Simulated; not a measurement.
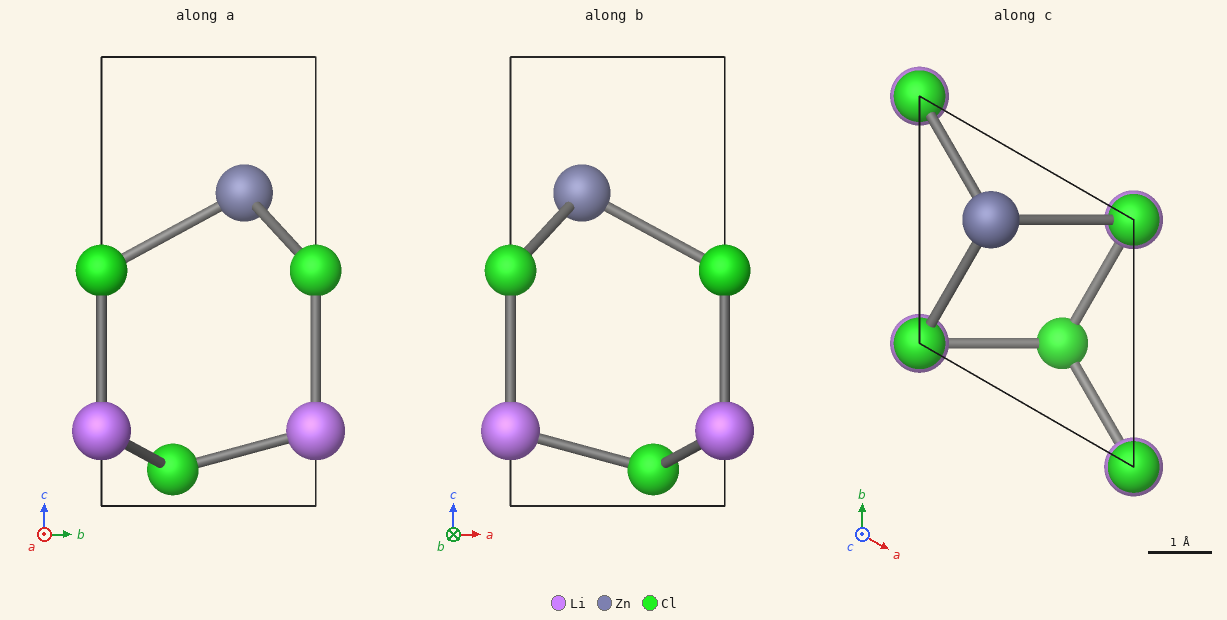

Shown here is a ball-and-stick view of the crystal, taken along the a axis, along the b axis and along the c axis. The lines enclose the conventional unit cell; boundary atoms appear with their images.

Lattice parameters: a = 3.946 Å, b = 3.946 Å, c = 7.166 Å, α = 90.00°, β = 90.00°, γ = 120.00°.

**From the views, write a table of Wyckoff sites, with free fractional coordinates to two decimals.**

Space group P3m1 (No. 156).
```tsv
atom	site	x	y	z
Li	1a	0.00	0.00	0.17
Zn	1b	0.3333	0.6667	0.70
Cl	1a	0.00	0.00	0.52
Cl	1c	0.6667	0.3333	0.08
```

Starting structure: a structure type filled with these elements by a generator (whether the compound takes this form wasn't checked). Earlier steps of the study may have refined or changed the cell and positions. It went into a calculation with the program.

The PBE single point behind this (8 atoms in its input) needed 28 s of wall time on one thread of Arm Neoverse V2, with a peak memory of 0.49 GiB. The host was shared, so the time is rough. The program was a development build.
